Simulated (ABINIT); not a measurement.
**Hubbard response calculation of CrIr3 (part 1 of 3)**

The run: hubbard response calculation of CrIr3 (Pm-3m, 4 atoms in the cell). Method and program: Kohn-Sham DFT of a periodic cell, PBEsol, DFT+U, JTH PAW PBE v2.0, spin-polarised (ABINIT 10.8.3).

The structure derives from a Materials Project entry.

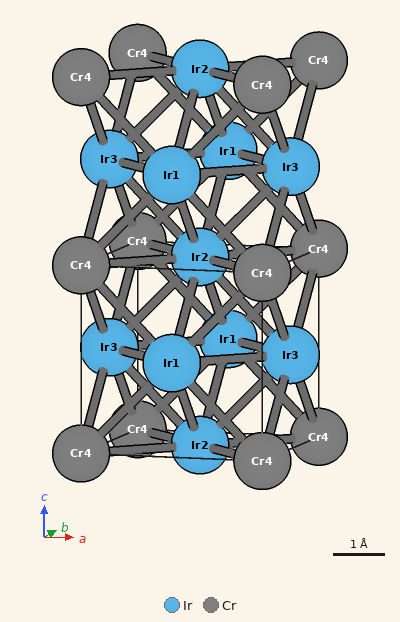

The input geometry (ball-and-stick view of the cell of the calculation, repeated 1 × 1 × 2, seen slightly off an axis; atoms are numbered from 1 in the order of the input). An atom can appear more than once, as a periodic image. Near neighbours in the periodic cell (some may lie outside the picture): Ir has 4 Cr at 2.67 Å and 8 Ir at 2.67 Å; Cr has 12 Ir at 2.67 Å.

## Summary

| quantity | value |
| --- | --- |
| outcome | converged |
| space group (tolerance 0.01 Å) | Pm-3m (221) |
| electrons treated | 59 |
| free energy | −8659.9708 eV |
| Fermi energy | 13.675 eV |
| gap on the k-point mesh | none (metallic) |
| net moment of the cell | −0.94 μB |
| pressure | −3.09 GPa |
| largest force (length of the vector) | under 0.001 eV/Å |
| hardware | 1 thread of Arm Neoverse V1, 24 GiB of memory available, shared host |
| wall time | 20 min |
| peak memory | 0.25 GiB |

## Remarks

Points of doubt noted for this run: cell small for linear response; libxc opposed gradients. Spin–orbit coupling is left out, which matters for Ir.

## Input file
```
# Datasets
ndtset 2

# Pseudopotentials
pp_dirpath "./"
pseudos "Ir.GGA_PBE-JTH.xml, Cr.GGA_PBE-JTH.xml"

# Structure
acell 7.1425983246 7.1425983246 7.1425981734
rprim
     1.0000000000     0.0000000000     0.0000000000
     0.0000000000     1.0000000000     0.0000000000
     0.0000000000     0.0000000000     1.0000000000
ntypat 2
znucl 77 24
natom 4
typat 1 1 1 2
chkprim 0
chksymtnons 0
tolsym 1.0e-6
xred
            1/2            0.0            1/2
            1/2            1/2            0.0
            0.0            1/2            1/2
            0.0            0.0            0.0

# Plane-wave basis
ecut 23.0
pawecutdg 45.0
pawxcdev 0
ecutsm 0.5

# k points
kptopt 2
ngkpt 4 4 4
nshiftk 1
shiftk 0.0 0.0 0.0

# Exchange and correlation
ixc -116133

# Bands and occupations
nband 37
occopt 6
tsmear 0.00499791

# Spin
nsppol 2
spinat
     0.0000000000     0.0000000000     0.6000000000
     0.0000000000     0.0000000000    -0.6000000000
     0.0000000000     0.0000000000     0.6000000000
     0.0000000000     0.0000000000    -3.0000000000
nsym 1

# DFT+U
usepawu 1
lpawu 2 -1
upawu 4.0 0.0 eV
jpawu 0.0 0.0 eV
dmatpuopt 3

# SCF cycle
nstep 120
tolvrs 1.0e-9

# Output
prteig 0
prtebands 0
prtden 0
prtwf 0

# Linear response
irdwfk 1
macro_uj 1
pawujat 1
pawujv1 -0.1 eV
pawujv2 0.1 eV
```

## File gs.abi
```
# Pseudopotentials
pp_dirpath "./"
pseudos "Ir.GGA_PBE-JTH.xml, Cr.GGA_PBE-JTH.xml"

# Structure
acell 7.1425983246 7.1425983246 7.1425981734
rprim
     1.0000000000     0.0000000000     0.0000000000
     0.0000000000     1.0000000000     0.0000000000
     0.0000000000     0.0000000000     1.0000000000
ntypat 2
znucl 77 24
natom 4
typat 1 1 1 2
chkprim 0
chksymtnons 0
tolsym 1.0e-6
xred
            1/2            0.0            1/2
            1/2            1/2            0.0
            0.0            1/2            1/2
            0.0            0.0            0.0

# Plane-wave basis
ecut 23.0
pawecutdg 45.0
pawxcdev 0
ecutsm 0.5

# k points
kptopt 2
ngkpt 4 4 4
nshiftk 1
shiftk 0.0 0.0 0.0

# Exchange and correlation
ixc -116133

# Bands and occupations
nband 37
occopt 6
tsmear 0.00499791

# Spin
nsppol 2
spinat
     0.0000000000     0.0000000000     0.6000000000
     0.0000000000     0.0000000000    -0.6000000000
     0.0000000000     0.0000000000     0.6000000000
     0.0000000000     0.0000000000    -3.0000000000
nsym 1

# DFT+U
usepawu 1
lpawu 2 -1
upawu 4.0 0.0 eV
jpawu 0.0 0.0 eV
dmatpuopt 3

# SCF cycle
nstep 120
tolvrs 1.0e-9

# Output
prteig 0
prtebands 0
prtden 0
```

Run as:
```bash
abinit gs.abi > log 2>&1
ln -s gso_WFK runi_DS1_WFK
ln -s gso_WFK runi_DS2_WFK
abinit run.abi > log 2>&1
lruj runo_DS1_LRUJ.nc runo_DS2_LRUJ.nc > lruj.log 2>&1
```

## The program's output
```
.Version 10.8.3 of ABINIT
 DATASET    1 : space group P1 (#  1); Bravais aP (primitive triclinic)
================================================================================
 Values of the parameters that define the memory need for DATASET  1.
     intxc =       0    ionmov =       0      iscf =      17    lmnmax =      18
     lnmax =       6     mgfft =      32  mpssoang =       3    mqgrid =    3001
     natom =       4  nloc_mem =       2    nspden =       2   nspinor =       1
    nsppol =       2      nsym =       1    n1xccc =       1    ntypat =       2
    occopt =       6   xclevel =       2
       mpw =        1936          nfft =       32768          nkpt =          36
 PAW method is used; the additional fine FFT grid is defined by:
   mgfftf=        45    nfftf =     91125
================================================================================
================================================================================

 DATASET    2 : space group P1 (#  1); Bravais aP (primitive triclinic)
================================================================================
 Values of the parameters that define the memory need for DATASET  2.
     intxc =       0    ionmov =       0      iscf =      17    lmnmax =      18
     lnmax =       6     mgfft =      32  mpssoang =       3    mqgrid =    3001
     natom =       4  nloc_mem =       2    nspden =       2   nspinor =       1
    nsppol =       2      nsym =       1    n1xccc =       1    ntypat =       2
    occopt =       6   xclevel =       2
       mpw =        1936          nfft =       32768          nkpt =          36
 PAW method is used; the additional fine FFT grid is defined by:
   mgfftf=        45    nfftf =     91125
================================================================================
================================================================================

--------------------------------------------------------------------------------
------------- Echo of variables that govern the present computation ------------
--------------------------------------------------------------------------------
 -outvars: echo values of preprocessed input variables --------
            acell      7.1425983246E+00  7.1425983246E+00  7.1425981734E+00 Bohr
              amu      1.92220000E+02  5.19961000E+01
         atvshift1      -0.00367   -0.00367   -0.00367   -0.00367   -0.00367
                        -0.00367   -0.00367   -0.00367   -0.00367   -0.00367
                         0.00000    0.00000    0.00000    0.00000    0.00000
                         0.00000    0.00000    0.00000    0.00000    0.00000
                         0.00000    0.00000    0.00000    0.00000    0.00000
                         0.00000    0.00000    0.00000    0.00000    0.00000
                         0.00000    0.00000    0.00000    0.00000    0.00000
                         0.00000    0.00000    0.00000    0.00000    0.00000
         atvshift2       0.00367    0.00367    0.00367    0.00367    0.00367
                         0.00367    0.00367    0.00367    0.00367    0.00367
                         0.00000    0.00000    0.00000    0.00000    0.00000
                         0.00000    0.00000    0.00000    0.00000    0.00000
                         0.00000    0.00000    0.00000    0.00000    0.00000
                         0.00000    0.00000    0.00000    0.00000    0.00000
                         0.00000    0.00000    0.00000    0.00000    0.00000
                         0.00000    0.00000    0.00000    0.00000    0.00000
          chkprim           0
      chksymtnons           0
           diemix      4.50000000E-01
        dmatpuopt           3
             ecut      2.30000000E+01 Hartree
           ecutsm      5.00000000E-01 Hartree
           irdwfk           1
              ixc     -116133
           jdtset        1    2
           kptopt           2
         kptrlatt        4    0    0      0    4    0      0    0    4
          kptrlen      2.85703927E+01
            lpawu           2      -1
         macro_uj        1
            natom           4
            nband          37
        natvshift        5
           ndtset           2
            ngfft          32      32      32
          ngfftdg          45      45      45
             nkpt          36
           nspden           2
           nsppol           2
            nstep         120
             nsym           1
           ntypat           2
           occopt           6
        pawecutdg      4.50000000E+01 Hartree
           pawujv1    -3.6749322176E-03 Hartree
           pawujv2     3.6749322176E-03 Hartree
         pawxcdev           0
           prtden           0
        prtebands           0
           prteig           0
            prtwf           0
          spgroup           1
           spinat      0.0000000000E+00  0.0000000000E+00  6.0000000000E-01
                       0.0000000000E+00  0.0000000000E+00 -6.0000000000E-01
                       0.0000000000E+00  0.0000000000E+00  6.0000000000E-01
                       0.0000000000E+00  0.0000000000E+00 -3.0000000000E+00
           tolsym      1.00000000E-06
           tolvrs      1.00000000E-09
           tsmear      4.99791000E-03 Hartree
            typat      1  1  1  2
            upawu      1.46997289E-01  0.00000000E+00 Hartree
          usepawu           1
           useylm           1
           xangst      1.8898501287E+00  0.0000000000E+00  1.8898500887E+00
                       1.8898501287E+00  1.8898501287E+00  0.0000000000E+00
                       0.0000000000E+00  1.8898501287E+00  1.8898500887E+00
                       0.0000000000E+00  0.0000000000E+00  0.0000000000E+00
            xcart      3.5712991623E+00  0.0000000000E+00  3.5712990867E+00
                       3.5712991623E+00  3.5712991623E+00  0.0000000000E+00
                       0.0000000000E+00  3.5712991623E+00  3.5712990867E+00
                       0.0000000000E+00  0.0000000000E+00  0.0000000000E+00
             xred      5.0000000000E-01  0.0000000000E+00  5.0000000000E-01
                       5.0000000000E-01  5.0000000000E-01  0.0000000000E+00
                       0.0000000000E+00  5.0000000000E-01  5.0000000000E-01
                       0.0000000000E+00  0.0000000000E+00  0.0000000000E+00
            znucl       77.00000   24.00000

================================================================================

 chkinp: Checking input parameters for consistency, jdtset=   1.

 chkinp: Checking input parameters for consistency, jdtset=   2.

================================================================================
== DATASET  1 ==================================================================

--- !DatasetInfo
iteration_state: {dtset: 1, }
dimensions: {natom: 4, nkpt: 36, mband: 37, nsppol: 2, nspinor: 1, nspden: 2, mpw: 1936, }
cutoff_energies: {ecut:  23.0, pawecutdg:  45.0, }
electrons: {nelect:   5.90000000E+01, charge:   0.00000000E+00, occopt:   6.00000000E+00, tsmear:   4.99791000E-03, }
meta: {optdriver: 0, ionmov: 0, optcell: 0, iscf: 17, paral_kgb: 0, }
...

 Real(R)+Recip(G) space primitive vectors, cartesian coordinates (Bohr,Bohr^-1):
 R(1)=  7.1425983  0.0000000  0.0000000  G(1)=  0.1400051  0.0000000  0.0000000
 R(2)=  0.0000000  7.1425983  0.0000000  G(2)=  0.0000000  0.1400051  0.0000000
 R(3)=  0.0000000  0.0000000  7.1425982  G(3)=  0.0000000  0.0000000  0.1400051
 Unit cell volume ucvol=  3.6439187E+02 bohr^3
 Angles (23,13,12)=  9.00000000E+01  9.00000000E+01  9.00000000E+01 degrees

 Coarse grid specifications (used for wave-functions):

 getcut: wavevector=  0.0000  0.0000  0.0000  ngfft=  32  32  32
         ecut(hartree)=     23.000   => boxcut(ratio)=   2.07522

 Fine grid specifications (used for densities):

 getcut: wavevector=  0.0000  0.0000  0.0000  ngfft=  45  45  45
         ecut(hartree)=     45.000   => boxcut(ratio)=   2.03998

--- Pseudopotential description ------------------------------------------------
- pspini: atom type   1  psp file is ./Ir.GGA_PBE-JTH.xml
 Pseudopotential format is: paw10
 basis_size (lnmax)=  6 (lmn_size= 18), orbitals=   0   0   1   1   2   2
 Spheres core radius: rc_sph= 2.51065676
 Shapefunction is SIN type: shapef(r)=[sin(pi*r/rshp)/(pi*r/rshp)]**2
 Radius for shape functions =  2.20407242
 Compensation charge density is not taken into account in XC energy/potential

- pspini: atom type   2  psp file is ./Cr.GGA_PBE-JTH.xml
 Pseudopotential format is: paw10
 basis_size (lnmax)=  6 (lmn_size= 18), orbitals=   0   0   1   1   2   2
 Spheres core radius: rc_sph= 2.10817612
 Shapefunction is SIN type: shapef(r)=[sin(pi*r/rshp)/(pi*r/rshp)]**2
 Radius for shape functions =  1.80035846
 Compensation charge density is not taken into account in XC energy/potential

   7.79893222E+03                                ecore*ucvol(ha*bohr**3)
--------------------------------------------------------------------------------

-inwffil : will read wavefunctions from disk file runi_DS1_WFK

 ******************************************
 DFT+U Method used: FLL
 ******************************************

================================================================================

--- !BeginCycle
iteration_state: {dtset: 1, }
solver: {iscf: 17, nstep: 120, nline: 4, wfoptalg: 10, }
tolerances: {tolvrs: 1.00E-09, }
...

     iter   Etot(hartree)      deltaE(h)  residm     nres2   difmagsph maxmagsph
 ETOT  1  -318.27229581297    -3.183E+02 6.625E-05 4.181E-02 1.606E+00 1.606E+00
 ETOT  2  -318.27238735288    -9.154E-05 8.281E-04 1.514E-01 3.142E-02 1.638E+00
 ETOT  3  -318.27223066726     1.567E-04 2.295E-04 1.268E-02 3.167E-02 1.606E+00
 ETOT  4  -318.27222133723     9.330E-06 9.203E-05 5.510E-04 7.766E-03 1.614E+00
 ETOT  5  -318.27222168360    -3.464E-07 1.313E-04 1.005E-04 1.845E-03 1.612E+00
 ETOT  6  -318.27222182897    -1.454E-07 7.261E-05 2.169E-05 4.527E-04 1.612E+00
 ETOT  7  -318.27222188940    -6.043E-08 1.190E-04 6.762E-06 2.361E-04 1.612E+00
 ETOT  8  -318.27222196690    -7.750E-08 5.785E-05 3.171E-06 7.470E-04 1.612E+00
 ETOT  9  -318.27222198986    -2.296E-08 1.076E-04 6.215E-06 3.274E-04 1.612E+00
 ETOT 10  -318.27222201178    -2.192E-08 4.855E-05 5.166E-06 5.466E-04 1.611E+00
 ETOT 11  -318.27222201176     1.631E-11 9.450E-05 4.701E-07 2.051E-04 1.611E+00
 ETOT 12  -318.27222201575    -3.987E-09 4.694E-05 4.628E-07 2.389E-04 1.611E+00
 ETOT 13  -318.27222201721    -1.458E-09 9.474E-05 2.838E-07 1.038E-04 1.611E+00
 ETOT 14  -318.27222201885    -1.640E-09 4.691E-05 1.687E-07 2.172E-04 1.611E+00
 ETOT 15  -318.27222201913    -2.826E-10 9.838E-05 3.833E-08 7.625E-05 1.611E+00
 ETOT 16  -318.27222201947    -3.360E-10 4.655E-05 2.079E-08 8.733E-05 1.611E+00
 ETOT 17  -318.27222201964    -1.758E-10 1.028E-04 5.260E-09 4.718E-05 1.611E+00
 ETOT 18  -318.27222201971    -7.248E-11 4.559E-05 6.431E-09 1.211E-05 1.611E+00
 ETOT 19  -318.27222201977    -5.497E-11 1.069E-04 3.618E-09 5.257E-05 1.611E+00
 ETOT 20  -318.27222201978    -1.290E-11 4.409E-05 2.113E-09 6.378E-06 1.611E+00
 ETOT 21  -318.27222201979    -4.945E-12 1.105E-04 3.573E-10 9.031E-06 1.611E+00

 At SCF step   21       nres2   =  3.57E-10 < tolvrs=  1.00E-09 =>converged.
```
